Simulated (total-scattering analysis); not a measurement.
# Isotope substitution in liquid ZnSe

The sample is liquid ZnSe at 1800 K, 1000 atoms in a periodic box. The method: classical molecular dynamics, Stillinger-Weber II-VI potential (Zhou et al., Phys. Rev. B 88, 085309 (2013)). The density is 5.10 g/cm³, the mean pressure 3.2 GPa at fixed volume. All curves are averages over 8.4 ps. How it was made: 1000 atoms placed at random at 5.1 g/cm³, melted at 2600 K for 8 ps, cooled at 100 K/ps. Whether it lies above its melting point isn't tested. F(Q) was worked out twice from the same atoms, with all Se as ⁷⁶Se and as ⁸²Se.

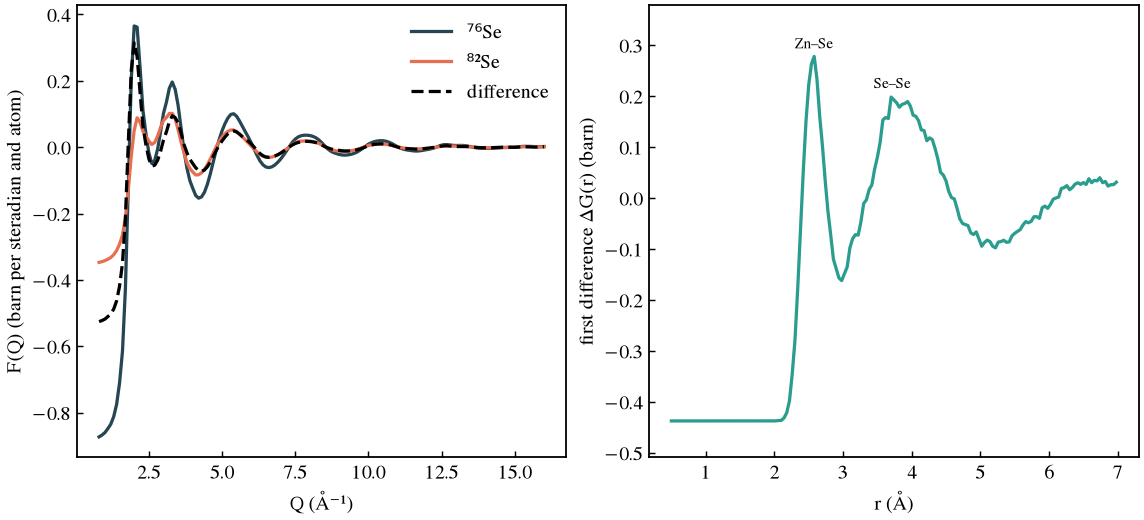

⁷⁶Se scatters neutrons with a length of 12.20 fm, ⁸²Se with 6.34 fm. All other atoms scatter as before, so in the difference of the two F(Q) every pair without Se cancels. What is left weighs Se–Se with 62 % and Zn–Se with 38 %. The right panel shows the same difference by distance, taken straight from the pair functions: a peak at 2.57 Å for Zn–Se and one at 3.72 Å for Se–Se.

Values given without a source come from calculations.

The run (LAMMPS, dynamics of 71200 steps in all, ZnSe, 1000 atoms) took 1.7 min on 1 thread of Intel Xeon Gold 6455B (Sapphire Rapids), shared host.
